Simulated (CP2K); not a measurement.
# C2H2 (acetylene): AM1

Aim: the vertical ionisation energy of C2H2 (acetylene) at AM1, from 2 runs. 

Program for the calculation: CP2K 2026.2.

4 further runs of the same task are left out: 4 set aside as unsound or not needed.

**What was measured.**

NIST CCCBDB quotes, for the gas: vertical ionisation energy 11.49 eV.

How close the calculation comes is told below.

## 1. The structure to begin with

The species is C2H2 (4 atoms), meant as a singlet with charge 0. As SMILES, `C#C`. The shape is that of a PBE0-D4/def2-TZVP optimisation.

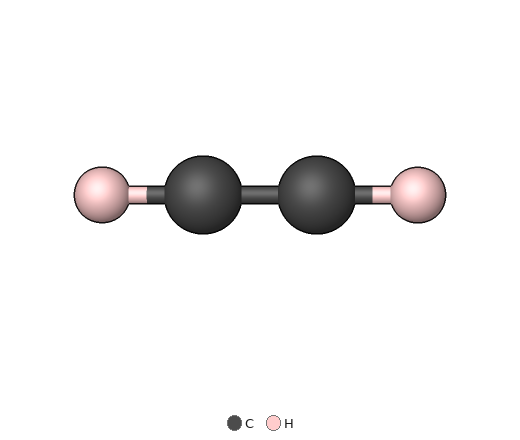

The structure, seen from a chosen angle (carbon dark grey, hydrogen pink).

## 2. The energy at AM1

molecule.xyz

```xyz
4

C      0.155500    -0.542100     0.200400
C     -0.155500     0.542100    -0.200400
H      0.432200    -1.506500     0.556900
H     -0.432200     1.506500    -0.556900
```

molecule.inp

```
&GLOBAL
    PROJECT molecule
    RUN_TYPE ENERGY
    PRINT_LEVEL MEDIUM
&END

&FORCE_EVAL
    METHOD Quickstep
    &DFT
        CHARGE 0
        MULTIPLICITY 1
        &QS
            METHOD AM1
            EPS_DEFAULT 1.0E-10
            &SE
                &COULOMB
                    CUTOFF [angstrom] 50
                    RC_RANGE [angstrom] 0
                &END
                &EXCHANGE
                    CUTOFF [angstrom] 50
                    RC_RANGE [angstrom] 0
                &END
            &END
        &END
        &POISSON
            PERIODIC NONE
            POISSON_SOLVER ANALYTIC
        &END
        &SCF
            SCF_GUESS ATOMIC
            EPS_SCF 1.0E-07
            MAX_SCF 40
            &OT ON
                MINIMIZER DIIS
                PRECONDITIONER FULL_SINGLE_INVERSE
            &END
            &OUTER_SCF
                EPS_SCF 1.0E-07
                MAX_SCF 10
            &END
        &END
        &PRINT
            &MOMENTS
                PERIODIC F
                REFERENCE COM
                MAX_MOMENT 1
            &END
            &MO_CUBES
                NLUMO 3
                NHOMO -1
                WRITE_CUBE F
            &END
            &HIRSHFELD OFF
            &END
        &END
    &END
    &SUBSYS
        &CELL
            ABC [angstrom] 12.9 15 13.1
            PERIODIC NONE
        &END
        &TOPOLOGY
            COORD_FILE_NAME molecule.xyz
            COORD_FILE_FORMAT XYZ
            &CENTER_COORDINATES
            &END
        &END
    &END
&END
```

Run with:

```console
OMP_NUM_THREADS=1 cp2k.psmp -i molecule.inp > molecule.out 2>&1
```

Output (excerpt; [...] marks lines left out):

```text
CP2K| version string:                                       CP2K version 2026.2
[...]
 GLOBAL| Method name                                                        CP2K
[...]
 GLOBAL| Run type                                                         ENERGY
[...]
                             - Atoms:                                          4
[...]
                             - Spherical basis functions:                     10
[...]
 Number of electrons:                                                         10
[...]
     1 OT DIIS     0.80E-01    0.0     0.57840784        -8.7444205869 -8.74E+00
[...]
    37 OT DIIS     0.80E-01    0.0     0.00000010       -10.3408098635 -3.66E-13
  *** SCF run converged in    37 steps ***
  Core-core repulsion energy [eV]:                            280.86392908788685
  Core Hamiltonian energy [eV]:                              -436.21851869755915
  Two-electron integral energy [eV]:                         -252.06631395006139
  Electronic energy [eV]:                                    -562.25167567258995
  Total energy [eV]:                                         -281.38774658470305
  Atomic reference energy [eV]:                               283.76413713282130
  Heat of formation [kcal/mol]:                                54.80087224401733
[...]
 SE_DIPOLE| Moment [Debye]         -0.00000017       0.00000001       0.00000010
 SE_DIPOLE| Derivative [a.u.]       0.00000000       0.00000000       0.00000000
 *** WARNING in qs_scf_post_se.F:140 :: Printing of MO cube files not ***
 *** implemented for Semi-Empirical method.                           ***
 ENERGY| Total FORCE_EVAL ( QS ) energy [hartree]            -10.340809863549282
[...]
```

Wall time 0.52 s (1 thread of Arm Neoverse V1, shared host).

## 3. The doublet cation

molecule.xyz is that of step 2.

qs.inp

```
&GLOBAL
 PROJECT qs
 RUN_TYPE ENERGY
 PRINT_LEVEL MEDIUM
&END GLOBAL

&FORCE_EVAL
 METHOD QUICKSTEP
 &DFT
  CHARGE 1
  MULTIPLICITY 2
  UKS T
  &QS
   METHOD AM1
   EPS_DEFAULT 1.0E-10
   &SE
    &COULOMB
     CUTOFF [angstrom] 50
     RC_RANGE [angstrom] 0
    &END COULOMB
    &EXCHANGE
     CUTOFF [angstrom] 50
     RC_RANGE [angstrom] 0
    &END EXCHANGE
   &END SE
  &END QS
  ! cluster boundary conditions
  &POISSON
   PERIODIC NONE
   POISSON_SOLVER ANALYTIC
  &END POISSON
  ! self-consistent field
  &SCF
   SCF_GUESS ATOMIC
   EPS_SCF 1.0E-07
   MAX_SCF 40
   &OT ON
    MINIMIZER DIIS
    PRECONDITIONER FULL_SINGLE_INVERSE
   &END OT
   &OUTER_SCF
    EPS_SCF 1.0E-07
    MAX_SCF 10
   &END OUTER_SCF
  &END SCF
  &PRINT
   &MOMENTS
    PERIODIC F
    REFERENCE COM
    MAX_MOMENT 1
   &END MOMENTS
   &MO_CUBES
    NLUMO 3
    NHOMO -1
    WRITE_CUBE F
   &END MO_CUBES
   &HIRSHFELD OFF
   &END HIRSHFELD
  &END PRINT
 &END DFT
 ! atoms, cell and kinds
 &SUBSYS
  ! vacuum box
  &CELL
   ABC [angstrom] 12.9 15 13.1
   PERIODIC NONE
  &END CELL
  &TOPOLOGY
   COORD_FILE_NAME molecule.xyz
   COORD_FILE_FORMAT XYZ
   &CENTER_COORDINATES
   &END CENTER_COORDINATES
  &END TOPOLOGY
 &END SUBSYS
&END FORCE_EVAL
```

Run with:

```console
OMP_NUM_THREADS=1 cp2k.psmp qs.inp > qs.out
```

Output (excerpt; [...] marks lines left out):

```text
CP2K| version string:                                       CP2K version 2026.2
[...]
 GLOBAL| Method name                                                        CP2K
[...]
 GLOBAL| Run type                                                         ENERGY
[...]
                             - Atoms:                                          4
[...]
                             - Spherical basis functions:                     10
[...]
 Number of electrons:                                                          5
[...]
     1 OT DIIS     0.80E-01    0.0     0.32998438        -8.5115980464 -8.51E+00
[...]
    17 OT DIIS     0.80E-01    0.0     0.00000006        -9.9236968155 -1.10E-12
  *** SCF run converged in    17 steps ***
  Core-core repulsion energy [eV]:                            280.86392908788685
  Core Hamiltonian energy [eV]:                              -399.18994637752252
  Two-electron integral energy [eV]:                         -303.42301206376698
  Electronic energy [eV]:                                    -550.90145240940603
  Total energy [eV]:                                         -270.03752332151919
  Atomic reference energy [eV]:                               283.76413713282130
  Heat of formation [kcal/mol]:                               316.54325944520144
[...]
 SE_DIPOLE| Moment [Debye]          0.00000093      -0.00000281       0.00000099
 SE_DIPOLE| Derivative [a.u.]       0.00000000       0.00000000       0.00000000
 *** WARNING in qs_scf_post_se.F:140 :: Printing of MO cube files not ***
 *** implemented for Semi-Empirical method.                           ***
 ENERGY| Total FORCE_EVAL ( QS ) energy [hartree]             -9.923696815458230
[...]
```

Run time: 0.94 s. Hardware: 1 thread of Arm Neoverse V1, shared host.

## 4. Outcome

Level: AM1.

| quantity | value |
| --- | --- |
| singlet C2H2: total energy | -10.34081 Eh |
| singlet C2H2: dipole moment | 0.00 D |
| singlet C2H2: heat of formation | 54.8 kcal/mol |
| doublet cation: total energy | -9.92370 Eh |
| doublet cation: heat of formation | 316.5 kcal/mol |
| vertical ionisation energy (to the doublet cation) | 11.350 eV |

The vertical ionisation energy comes to 11.35 eV (1095 kJ/mol). The measured vertical value is 11.49 eV (NIST CCCBDB): this level is 0.14 eV (1.2 %) too low.
